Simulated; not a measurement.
# AlN: one crystal, several gaps

AlN, hexagonal, space group P6₃mc (No. 186), a = 3.113 Å and c = 4.981 Å. Every run used the same cell, in the unnamed code. The cell is the measured one.

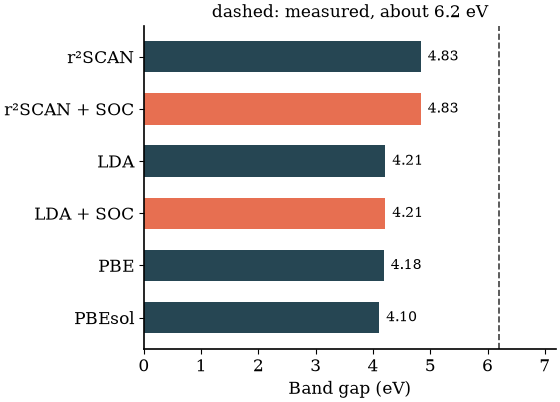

PBEsol gives the smallest gap, 4.10 eV, and r²SCAN the largest, 4.83 eV. Spin–orbit coupling (SOC) changes the gap of LDA by less than 0.02 eV. Beside the measured gap of about 6.2 eV, PBEsol lies 34 % too low and r²SCAN 22 % too low. All place the band edges at Γ, so the gap is direct.

Unless a measurement is named, the values are calculated.

Wall times in the study that this comes from, which may hold more runs than are used here (AlN, 4 atoms), all on 4 threads of Intel Xeon Platinum 8488C (Sapphire Rapids), shared host:

| program | run | level | k-mesh | cutoff | dense mesh | runs | wall time |
| --- | --- | --- | --- | --- | --- | --- | --- |
| unnamed code | SCF | LDA | 6×6×4 to 9×9×6 | 420 eV to 1142.9 eV | – | 3 | 0.67 to 2 s each |
| unnamed code | relaxation of atoms | LDA | 9×9×6 | 420 eV | – | 1 | 2.6 s |
| unnamed code | SCF, dense-mesh levels and bands, from a saved state | LDA | 9×9×6 | 420 eV to 1142.9 eV | 18×18×10 to 24×24×12 | 3 | 2.2 to 8.2 s each |
| unnamed code | SCF and states at listed k-points, from a saved state | LDA | 9×9×6 | 420 eV to 1142.9 eV | – | 8 | 0.73 to 7.3 s each |
| BoltzTraP2 | BoltzTraP2 interpolation and integration | LDA | – | – | 24×24×12 | 1 | 7.2 s |
| unnamed code | DFPT phonons | LDA | 9×9×6 | 420 eV | – | 1 | 17 s |
| unnamed code | SCF | LDA, spin-orbit | 9×9×6 | 420 eV | – | 1 | 2.3 s |
| unnamed code | SCF, dense-mesh levels and bands, from a saved state | LDA, spin-orbit | 9×9×6 | 420 eV | 18×18×8 | 1 | 10 s |
| unnamed code | SCF and states at listed k-points, from a saved state | LDA, spin-orbit | 9×9×6 | 420 eV | – | 3 | 2.9 to 10 s each |
| unnamed code | cell relaxation | LDA | 9×9×6 | 420 eV | – | 1 | 4.3 s |
